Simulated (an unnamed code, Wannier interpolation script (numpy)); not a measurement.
# Strain and the Hall conductivities of SrHg

Aim: follow the Hall conductivities of SrHg as the cell is strained.

Calculated with the unnamed code; PBE, plane waves, spinors with spin–orbit coupling; Wannier interpolation.

**1. Starting point**

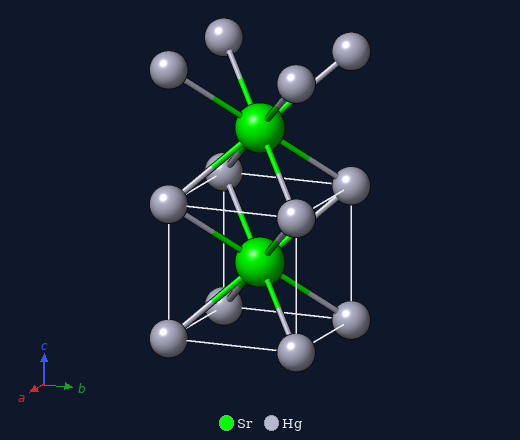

The cell as given, slightly off an axis (strontium green, mercury light grey). 1×1×2 cells are drawn. Some periodic images of atoms are drawn too.

The cell is taken from the Crystallography Open Database. 

**2. SCF on spinors, the unnamed code**

A spin Hall current needs spin–orbit coupling here, so the states are spinors from the start. The run fixes the density and the energy scale for the windows of the Wannier step. A path through the zone is solved too, as a test for the model.

Contents of input.yaml:

```yaml
crystal:
  lattice:
    - [3.955, 0.0, 0.0]
    - [0.0, 3.955, 0.0]
    - [0.0, 0.0, 3.955]
  atoms:
    - { symbol: Sr, position: [0.5, 0.5, 0.5] }
    - { symbol: Hg, position: [0.0, 0.0, 0.0] }
kpoints:
  mp_grid: { grid: [5, 5, 5] }
  band_path:
    path:
      - [0.0, 0.0, 0.0]
      - [0.0, 0.5, 0.0]
      - [0.5, 0.5, 0.0]
      - [0.0, 0.0, 0.0]
      - [0.5, 0.5, 0.5]
      - [0.0, 0.5, 0.0]
    npoints: 15
scf:
  occupations: { method: fermi_dirac, width: 0.05 }
  n_extra_bands: 24
  max_iter: 120
hamiltonian:
  xc: pbe
magnetization:
  noncollinear: true
  spin_orbit: true
output:
  write_bands: true
  eigenvalues: true
checkpoint:
  write: ck
```

Launch:

```
$ dft run input.yaml --threads 4 --pin off --max-ram 9216MiB --backend cpu --events-out ev --progress --plain --runs-dir out
```

Numbers of over 12 decimals in the logs are rounded to 6 here.

Log:

```text
scf.n_extra_bands = 24 over 30 filled bands (N_el = 30.0): the run solves 54 bands
Engine: dft, x86_64-unknown-linux-gnu
Pseudopotentials: kind: paw_fr
Pseudopotential: Sr, paw_fr, valence charge 10, recommended cutoff 420 eV (normal), Sr.paw#standard-fr
Pseudopotential: Hg, paw_fr, valence charge 20, recommended cutoff 420 eV (normal), Hg.paw#standard-fr
Functional definition: PBE
[...]
k-point 0: bands = [... 26 lower, 4.3008, 4.3008, 12.1677, 12.1677, 12.1677, 12.1677, 13.6842, 13.6842, ... 20 higher]
  k-point 1: bands = [... 26 lower, 4.2881, 4.2881, 11.0093, 11.0093, 12.1864, 12.1864, 13.3251, 13.3251, ... 20 higher]
  k-point 2: bands = [... 26 lower, 5.5227, 5.5227, 8.6083, 8.6083, 12.2192, 12.2192, 12.6378, 12.6378, ... 20 higher]
  k-point 9: bands = [... 26 lower, 7.1621, 7.1621, 9.6535, 9.6535, 10.1787, 10.1787, 11.0980, 11.0980, ... 20 higher]
[key lines of the parts left out:]
SCF converged after 8 iterations
Magnetization: |M| = 0.0000 μB,  M = (+0.0000, +0.0000, +0.0000) μB
Free energy (F): -17400.097109 eV
Fermi energy:    10.551579 eV
```

The job ended after 6.7 s (4 threads of Intel Xeon Platinum 8375C at 2.90GHz (Ice Lake), shared host; peak memory 0.75 GiB; 25 s of CPU time).

This step gave:

```yaml
fermi_energy: 10.55 eV
```

The run, held to time reversal, converged; its Fermi energy lies at 10.55 eV on this program's zero.

**3. The Wannier set**

Hall sums need up to millions of k-points, far too many to solve directly. Wannier functions carry the Hamiltonian from a coarse mesh to any point. States in the frozen window are kept exactly on the mesh, and the wide outer window gives the s and p orbitals states to project on.

Trial orbitals: Sr 5s, Sr 5p, Sr 4d, Hg 6s, Hg 6p and Hg 5d (36 spinor functions). The windows are counted from the Fermi energy of the run before: outer to 25.2 eV above it, frozen to 3.0 eV.

input.yaml, the sections that differ from step 2:

```yaml
kpoints:
  mp_grid: { grid: [5, 5, 5] }
checkpoint:
  read: ck
output:
  wannier:
    kmesh: [4, 4, 4]
    projections:
      - { species: Sr, l: s, shell: 5 }
      - { species: Sr, l: p, shell: 5 }
      - { species: Sr, l: d, shell: 4 }
      - { species: Hg, l: s, shell: 6 }
      - { species: Hg, l: p, shell: 6 }
      - { species: Hg, l: d, shell: 5 }
    seedname: w
    disentanglement: { window: [2.18, 35.8], frozen_window: [2.18, 13.55] }
# crystal, scf, hamiltonian, magnetization: as in step 2
```

Log:

```text
Sr: the file doesn't list 4d, so it is added from the neutral free atom; the dataset's partial waves leave at most 4.5e-5 of an orbital's norm unspanned inside its sphere
Sr: the file doesn't list 5p, so it is added from the neutral free atom; the dataset's partial waves leave at most 1.3e-4 of an orbital's norm unspanned inside its sphere
[...]
k-point 0: bands = [... 26 lower, 4.3009, 4.3009, 12.1677, 12.1677, 12.1677, 12.1677, 13.6842, 13.6842, ... 20 higher]
  k-point 1: bands = [... 26 lower, 4.2882, 4.2882, 11.0093, 11.0093, 12.1864, 12.1864, 13.3251, 13.3251, ... 20 higher]
  k-point 2: bands = [... 26 lower, 5.5228, 5.5228, 8.6083, 8.6083, 12.2192, 12.2192, 12.6378, 12.6378, ... 20 higher]
  k-point 9: bands = [... 26 lower, 7.1622, 7.1622, 9.6535, 9.6535, 10.1787, 10.1787, 11.0980, 11.0980, ... 20 higher]
[key lines of the parts left out:]
SCF converged after 3 iterations
Magnetization: |M| = 0.0000 μB,  M = (+0.0000, +0.0000, +0.0000) μB
Free energy (F): -17400.097109 eV
Fermi energy:    10.551586 eV
```

Elapsed: 14 s, on 4 threads; peak memory 0.98 GiB; 48 s of CPU time.

The run wrote the overlaps, projections and energies for the next step.

**4. Berry-phase sums**

The spin Berry curvature peaks sharply where spin–orbit coupling splits states near the Fermi energy, so the sum is repeated on finer meshes, and a temperature smooths the occupation step.

A script picks the subspace from the projections, lowers the spread by a short descent, and takes spin and orbital operators from the orthonormalised projections. Pairs of states closer than 0.02 eV are damped in the spin and orbital sums (the key broadening serves the optics alone). Meshes are rounded to multiples of the Wannier mesh, and the results are averaged over the point group, which imposes its zeros and equalities. The tops of the windows are set anew from the energies on the Wannier mesh. 

Contents of berry.in:

```
seed = w
model = projections
fermi_energy = 10.55158
temperature = 100
threads = 4
electrons = 14
meshes = 24 24 24  52 52 52  80 80 80
reduce_mesh = true
outer_window = 2.18 35.67
frozen_window = 2.18 13.55
subspace_iterations = 15
spread_steps = 150
start = atomic
broadening = 0.1
bands_file = bands.tsv
path = 0 0 0  0 0.5 0  0.5 0.5 0  0 0 0  0.5 0.5 0.5  0 0.5 0
check_window = 1.5
```

Launch:

```
$ python berry.py berry.in
```

Log:

```text
Wannier interpolation of Berry-phase quantities

 bands 86, functions 36, k-points 64 (4 4 4), neighbours 6
 states in the outer window: 64 to 68; frozen: 16 to 20
 subspace: Omega_I = 43.0301 A^2 after 15 iterations; least singular value of the projections 8.36e-02; spread descent 41 steps; share on the trial orbitals 0.9900
 total spread 69.9123 A^2
   n      centre (A)                     spread (A^2)
   1    1.9775    1.9775    1.9775     2.5525
   2    1.9775    1.9774    1.9775     2.5525
   3    1.9775    1.9775    1.9775     3.3507
   4    1.9775    1.9775    1.9776     3.3507
   5    1.9776    1.9775    1.9775     3.3512
   6    1.9775    1.9775    1.9775     3.3512
[...]
sums are averaged over 96 operations of the point group (48 with time reversal)
 Fermi level of the model for 14 electrons at 100 K: 10.5551 eV (+4 meV from the typed one)

 bands on the path within 1.5 eV of the Fermi level: miss against the run's own, r.m.s. 18.0 meV, largest 61 meV (448 levels)
 model ready after 8 s

 anomalous Hall conductivity at the Fermi level (S/cm)
   mesh            T = 0: yz          zx          xy    |  T: yz          zx          xy       seconds   points summed
   24   24   24          0.0         0.0         0.0  |         0.0         0.0         0.0      11.5     13824
   52   52   52          0.0         0.0         0.0  |         0.0         0.0         0.0       4.5      5376
   80   80   80          0.0         0.0         0.0  |         0.0         0.0         0.0      15.6     18304
 mesh 24 24 24: spin Hall z:xy x:yz y:zx     -53.5     -53.5     -53.5; orbital    1081.4    1081.4    1081.4; Nernst   0.000   0.000   0.000
 mesh 52 52 52: spin Hall z:xy x:yz y:zx     -54.9     -54.9     -54.9; orbital    1081.0    1081.0    1081.0; Nernst   0.000   0.000   0.000
 mesh 80 80 80: spin Hall z:xy x:yz y:zx     -54.5     -54.5     -54.5; orbital    1081.6    1081.6    1081.6; Nernst   0.000   0.000   0.000
 largest part removed by the averaging on the shifted mesh 24 24 24 (noise of model and mesh): ahc 0, shc 1, ohc 2

 at the Fermi level, T = 100 K: states below 14.000, density of states 1.215 /eV a cell
[...]
plasma energies xx yy zz (eV):    4.560    4.560    4.560
[...]
spin Hall conductivity ((hbar/e) S/cm); rows current, columns field
   x         0.0        0.0        0.0
             0.0        0.0      -54.5
             0.0       54.5        0.0
   y         0.0        0.0       54.5
             0.0        0.0        0.0
           -54.5        0.0        0.0
   z         0.0      -54.5        0.0
            54.5        0.0        0.0
             0.0        0.0        0.0
 orbital (atom-centred) Hall conductivity ((hbar/e) S/cm); rows current, columns field
   x         0.0        0.0        0.0
             0.0        0.0     1081.6
             0.0    -1081.6        0.0
   y         0.0        0.0    -1081.6
             0.0        0.0        0.0
          1081.6        0.0        0.0
   z         0.0     1081.6        0.0
         -1081.6        0.0        0.0
             0.0        0.0        0.0
[...]
done after 40 s
```

Elapsed: 41 s, on 4 threads; peak memory 0.33 GiB.

The model follows the run's bands within 1.5 eV of the Fermi energy to 18 meV r.m.s. and 61 meV at worst, inside the 50 and 400 meV that were set as limits.

On the meshes from coarse to fine the spin Hall component z:xy at 100 K reads -54, -55 and -54 (hbar/e) S/cm. The last step changes it by under 1 %, so at the Fermi energy the sum has settled for this model.

T = 100 K, mesh [80, 80, 80]. Spin Hall conductivity, z:xy = x:yz = y:zx against shift of the Fermi energy, zero at the neutral filling:

```csv
shift of the Fermi energy (eV),"spin Hall conductivity, z:xy = x:yz = y:zx ((hbar/e) S/cm)"
-1.4,3.10
-1.2,23.5
-1.0,70.9
-0.8,93.7
-0.6,-34.8
-0.4,-157
-0.2,-136
0.0,-54.5
0.2,126
0.4,171
0.6,180
0.8,162
1.0,102
1.2,30.7
1.4,-12.1
```

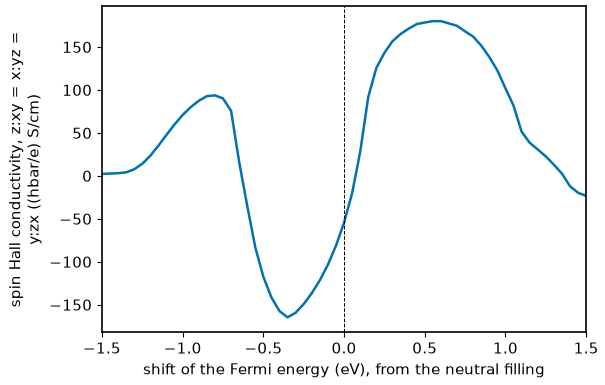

Spin Hall conductivity, z:xy = x:yz = y:zx, plotted against shift of the Fermi energy.

**5. Self-consistent run, the unnamed code**

The cell is changed (volume strain +0.060, counted from the unstrained cell), and the chain is run anew.

The cell differs from the one that the last finished run ended in (a 3.955 → 4.033 Å, b 3.955 → 4.033 Å, c 3.955 → 4.033 Å).

input.yaml, the sections that differ from step 3:

```yaml
crystal:
  lattice:
    - [4.03256871, 0.0, 0.0]
    - [0.0, 4.03256871, 0.0]
    - [0.0, 0.0, 4.03256871]
  atoms:
    - { symbol: Sr, position: [0.5, 0.5, 0.5] }
    - { symbol: Hg, position: [0.0, 0.0, 0.0] }
kpoints:
  mp_grid: { grid: [5, 5, 5] }
  band_path:
    path:
      - [0.0, 0.0, 0.0]
      - [0.0, 0.5, 0.0]
      - [0.5, 0.5, 0.0]
      - [0.0, 0.0, 0.0]
      - [0.5, 0.5, 0.5]
      - [0.0, 0.5, 0.0]
    npoints: 15
output:
  write_bands: true
  eigenvalues: true
checkpoint:
  write: ck
# scf, hamiltonian, magnetization: as in step 3
```

Launch:

```
$ dft run input.yaml --threads 4 --pin off --max-ram 9216MiB --backend cpu --events-out ev --progress --plain --runs-dir out
```

Log:

```text
[...]
Crystal: 2 atoms, lattice volume = 65.576 Å³
Basis set: ecut = 420 eV, 1309 PW (Γ)
Bands: 54, of which v1, the nominal top of the filled ones, is band 30 counted from 1 (29 counted from 0)
Symmetry: 48 space group operations + 48 with time reversal
[...]
k-points: 10 of 125
Projection manifold: j_resolved (fully-relativistic pseudo-atomic orbitals)
[...]
k-point 0: bands = [... 26 lower, 3.6485, 3.6485, 11.4073, 11.4073, 11.4073, 11.4073, 12.8059, 12.8059, ... 20 higher]
  k-point 1: bands = [... 26 lower, 3.7192, 3.7192, 10.2272, 10.2272, 11.4395, 11.4395, 12.4995, 12.4995, ... 20 higher]
  k-point 2: bands = [... 26 lower, 4.8685, 4.8685, 7.9243, 7.9243, 11.4963, 11.4963, 11.8712, 11.8712, ... 20 higher]
  k-point 9: bands = [... 26 lower, 6.4688, 6.4688, 9.0263, 9.0263, 9.5307, 9.5307, 10.3185, 10.3185, ... 20 higher]
[key lines of the parts left out:]
SCF converged after 8 iterations
Magnetization: |M| = 0.0000 μB,  M = (+0.0000, +0.0000, +0.0000) μB
Free energy (F): -17400.089681 eV
Fermi energy:    9.823154 eV
```

Elapsed: 7.2 s, on 4 threads; peak memory 0.77 GiB.

This step gave:

```yaml
fermi_energy: 9.823 eV
```

The run, held to time reversal, converged; its Fermi energy lies at 9.82 eV on this program's zero.

**6. Overlaps and projections**

The Wannier step is made anew for this run.

Trial orbitals: Sr 5s, Sr 5p, Sr 4d, Hg 6s, Hg 6p and Hg 5d (36 spinor functions). The windows are counted from the Fermi energy of the run before: outer to 24.3 eV above it, frozen to 3.0 eV.

input.yaml, the sections that differ from step 5:

```yaml
kpoints:
  mp_grid: { grid: [5, 5, 5] }
checkpoint:
  read: ck
output:
  wannier:
    kmesh: [4, 4, 4]
    projections:
      - { species: Sr, l: s, shell: 5 }
      - { species: Sr, l: p, shell: 5 }
      - { species: Sr, l: d, shell: 4 }
      - { species: Hg, l: s, shell: 6 }
      - { species: Hg, l: p, shell: 6 }
      - { species: Hg, l: d, shell: 5 }
    seedname: w
    disentanglement: { window: [1.55, 34.11], frozen_window: [1.55, 12.82] }
# crystal, scf, hamiltonian, magnetization: as in step 5
```

Log:

```text
[...]
Crystal: 2 atoms, lattice volume = 65.576 Å³
Basis set: ecut = 420 eV, 1309 PW (Γ)
Bands: 54, of which v1, the nominal top of the filled ones, is band 30 counted from 1 (29 counted from 0)
Symmetry: 48 space group operations + 48 with time reversal
[...]
k-points: 10 of 125
Projection manifold: j_resolved (fully-relativistic pseudo-atomic orbitals)
[...]
k-point 0: bands = [... 26 lower, 3.6486, 3.6486, 11.4073, 11.4073, 11.4073, 11.4073, 12.8059, 12.8059, ... 20 higher]
  k-point 1: bands = [... 26 lower, 3.7193, 3.7193, 10.2273, 10.2273, 11.4394, 11.4394, 12.4995, 12.4995, ... 20 higher]
  k-point 2: bands = [... 26 lower, 4.8685, 4.8685, 7.9243, 7.9243, 11.4963, 11.4963, 11.8711, 11.8711, ... 20 higher]
  k-point 9: bands = [... 26 lower, 6.4689, 6.4689, 9.0263, 9.0263, 9.5307, 9.5307, 10.3185, 10.3185, ... 20 higher]
[key lines of the parts left out:]
SCF converged after 3 iterations
Magnetization: |M| = 0.0000 μB,  M = (+0.0000, +0.0000, +0.0000) μB
Free energy (F): -17400.089681 eV
Fermi energy:    9.823160 eV
```

Run time: 15 s. Hardware: 4 threads; peak memory 1 GiB; 50 s of CPU time.

The run wrote the overlaps, projections and energies for the next step.

**7. Berry-phase sums**

The script again builds its own model from the overlaps and sums it.

Contents of berry.in:

```
seed = w
model = projections
fermi_energy = 9.82315
temperature = 100
threads = 4
electrons = 14
meshes = 24 24 24  52 52 52  76 76 76
reduce_mesh = true
outer_window = 1.55 34.00
frozen_window = 1.55 12.82
subspace_iterations = 15
spread_steps = 150
start = atomic
l_leaves_out = 2 5  # p shells of the metals
broadening = 0.1
bands_file = bands.tsv
path = 0 0 0  0 0.5 0  0.5 0.5 0  0 0 0  0.5 0.5 0.5  0 0.5 0
check_window = 1.5
```

Launch:

```
$ python berry.py berry.in
```

Log:

```text
Wannier interpolation of Berry-phase quantities

 bands 86, functions 36, k-points 64 (4 4 4), neighbours 6
 states in the outer window: 62 to 68; frozen: 18 to 20
 subspace: Omega_I = 43.6779 A^2 after 15 iterations; least singular value of the projections 9.34e-02; spread descent 42 steps; share on the trial orbitals 0.9900
 total spread 71.3529 A^2
   n      centre (A)                     spread (A^2)
   1    2.0163    2.0163    2.0163     2.6193
   2    2.0163    2.0163    2.0163     2.6193
   3    2.0163    2.0163    2.0163     3.4115
   4    2.0163    2.0163    2.0163     3.4115
   5    2.0163    2.0163    2.0163     3.4117
   6    2.0163    2.0163    2.0163     3.4117
[...]
sums are averaged over 96 operations of the point group (48 with time reversal)
 Fermi level of the model for 14 electrons at 100 K: 9.8249 eV (+2 meV from the typed one)

 bands on the path within 1.5 eV of the Fermi level: miss against the run's own, r.m.s. 17.5 meV, largest 55 meV (466 levels)
 model ready after 8 s

 anomalous Hall conductivity at the Fermi level (S/cm)
   mesh            T = 0: yz          zx          xy    |  T: yz          zx          xy       seconds   points summed
   24   24   24          0.0         0.0         0.0  |         0.0         0.0         0.0      10.1     13824
   52   52   52          0.0         0.0         0.0  |         0.0         0.0         0.0       4.0      5376
   76   76   76          0.0         0.0         0.0  |         0.0         0.0         0.0       9.8     14080
 mesh 24 24 24: spin Hall z:xy x:yz y:zx     -55.9     -55.9     -55.9; orbital     923.8     923.8     923.8; Nernst   0.000   0.000   0.000
 mesh 52 52 52: spin Hall z:xy x:yz y:zx     -56.1     -56.1     -56.1; orbital     925.4     925.4     925.4; Nernst   0.000   0.000   0.000
 mesh 76 76 76: spin Hall z:xy x:yz y:zx     -56.3     -56.3     -56.3; orbital     925.6     925.6     925.6; Nernst   0.000   0.000   0.000
 largest part removed by the averaging on the shifted mesh 24 24 24 (noise of model and mesh): ahc 0, shc 1, ohc 4

 at the Fermi level, T = 100 K: states below 14.000, density of states 1.389 /eV a cell
[...]
plasma energies xx yy zz (eV):    4.500    4.500    4.500
[...]
spin Hall conductivity ((hbar/e) S/cm); rows current, columns field
   x         0.0        0.0        0.0
             0.0        0.0      -56.3
             0.0       56.3        0.0
   y         0.0        0.0       56.3
             0.0        0.0        0.0
           -56.3        0.0        0.0
   z         0.0      -56.3        0.0
            56.3        0.0        0.0
             0.0        0.0        0.0
 orbital (atom-centred) Hall conductivity ((hbar/e) S/cm); rows current, columns field
   x         0.0        0.0        0.0
             0.0        0.0      925.6
             0.0     -925.6        0.0
   y         0.0        0.0     -925.6
             0.0        0.0        0.0
           925.6        0.0        0.0
   z         0.0      925.6        0.0
          -925.6        0.0        0.0
             0.0        0.0        0.0
[...]
done after 32 s
```

It took 32 s on 4 threads; peak memory 0.35 GiB.

The model follows the run's bands within 1.5 eV of the Fermi energy to 18 meV r.m.s. and 55 meV at worst, inside the 50 and 400 meV that were set as limits.

On the meshes from coarse to fine the spin Hall component z:xy at 100 K reads -56, -56 and -56 (hbar/e) S/cm. The last step changes it by under 1 %, so at the Fermi energy the sum has settled for this model.

**8. Self-consistent run, the unnamed code**

The cell is changed (axial strain +0.080, counted from the unstrained cell), and the chain is run anew.

The cell differs from the one that the last finished run ended in (a 4.033 → 3.806 Å, b 4.033 → 3.806 Å, c 4.033 → 4.271 Å).

input.yaml, the sections that differ from step 6:

```yaml
crystal:
  lattice:
    - [3.80570052, 0.0, 0.0]
    - [0.0, 3.80570052, 0.0]
    - [0.0, 0.0, 4.2714]
  atoms:
    - { symbol: Sr, position: [0.5, 0.5, 0.5] }
    - { symbol: Hg, position: [0.0, 0.0, 0.0] }
kpoints:
  mp_grid: { grid: [6, 6, 5] }
  band_path:
    path:
      - [0.0, 0.0, 0.0]
      - [0.0, 0.5, 0.0]
      - [0.5, 0.5, 0.0]
      - [0.0, 0.0, 0.0]
      - [0.0, 0.0, 0.5]
      - [0.0, 0.5, 0.5]
    npoints: 15
output:
  write_bands: true
  eigenvalues: true
checkpoint:
  write: ck
# scf, hamiltonian, magnetization: as in step 6
```

Launch:

```
$ dft run input.yaml --threads 4 --pin off --max-ram 9216MiB --backend cpu --events-out ev --progress --plain --runs-dir out
```

Log:

```text
[...]
Crystal: 2 atoms, lattice volume = 61.864 Å³
Basis set: ecut = 420 eV, 1215 PW (Γ)
Bands: 54, of which v1, the nominal top of the filled ones, is band 30 counted from 1 (29 counted from 0)
Symmetry: 16 space group operations + 16 with time reversal
[...]
k-points: 30 of 180
Projection manifold: j_resolved (fully-relativistic pseudo-atomic orbitals)
[...]
k-point 0: bands = [... 26 lower, 4.3539, 4.3539, 11.9961, 11.9961, 12.0994, 12.0994, 13.1515, 13.1515, ... 20 higher]
  k-point 1: bands = [... 26 lower, 4.3561, 4.3561, 10.3696, 10.3696, 12.0710, 12.0710, 13.6529, 13.6529, ... 20 higher]
  k-point 2: bands = [... 26 lower, 5.2233, 5.2233, 8.2666, 8.2666, 12.0234, 12.0234, 13.1057, 13.1057, ... 20 higher]
  k-point 29: bands = [... 26 lower, 7.8936, 7.8936, 9.4334, 9.4334, 10.0358, 10.0358, 10.2469, 10.2469, ... 20 higher]
[key lines of the parts left out:]
SCF converged after 9 iterations
Magnetization: |M| = 0.0000 μB,  M = (+0.0000, +0.0000, +0.0000) μB
Free energy (F): -17400.019625 eV
Fermi energy:    10.544271 eV
```

Wall time 7.7 s (4 threads); peak memory 0.75 GiB.

Read from the output:

| Quantity | Value |
| --- | --- |
| Fermi energy | 10.54 eV |

The run, held to time reversal, converged; its Fermi energy lies at 10.54 eV on this program's zero.

[end of part 1 of 2]

[Logs and program files are shortened in this print: banners, set-up blocks, solver, clock and traceback lines can be left out without a mark of their own.]

[Logs are printed without paths, hosts, clocks, repeated set-up lines and the standing remarks that a program may print on its own settings, such as how far it seeks lower states.]

[Hosts, paths, dates, database ids (printed as entryN), source tags and the programs' standing remarks are cut or masked in the printed files.]

[Where a cell is said to come from a database of computed structures, the database is the Materials Project.]

[Lattice constants of own cells that a recipe calls measured were typed without a cited source.]
